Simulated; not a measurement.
# GeBr₂: absorption of a single sheet

A sheet of GeBr₂, a = 4.068 Å in the plane. Its cell was built from a single layer of GeI₂, with all I replaced by Br. The run used r²SCAN, from independent transitions between the bands, on a mesh of 15 × 15 × 1 k-points, with Gaussian lines of 0.17 eV full width. The curve is for a free sheet in a vacuum, with light falling on it at a right angle.

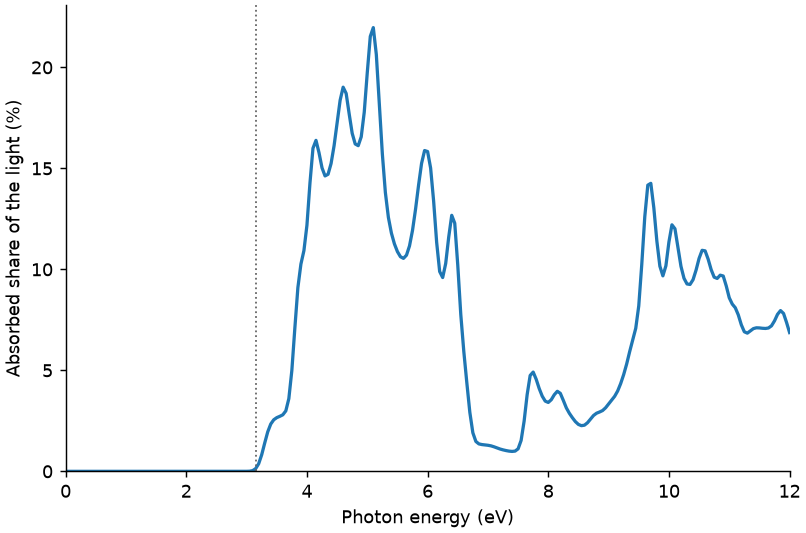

The dotted line marks the smallest vertical gap on the mesh, 3.16 eV. In the range drawn absorption is strongest at 5.1 eV, where the sheet takes up 22.0 % of the light. The first maximum lies at 4.1 eV with 16.4 %.

The attraction between electron and hole, which binds excitons especially strongly in sheets, is left out. Local fields are left out too. The smallest gap of all, 2.66 eV on the mesh, is indirect; the weak absorption that sets in there needs phonons and is missing here. r²SCAN as a rule gives too small a gap, which the missing attraction, strong in sheets, offsets in part. Whether the sheet is stable in this form isn't tested.

Unless a measurement is named, the values are calculated.

Cost of the run (SCF and optical response, r2SCAN, GeBr2, 3 atoms, k-mesh 8×8×1, cutoff 500 eV, dense mesh 15×15×1): 37 s of wall time on 4 threads of Intel Xeon Platinum 8375C at 2.90GHz (Ice Lake), shared host.
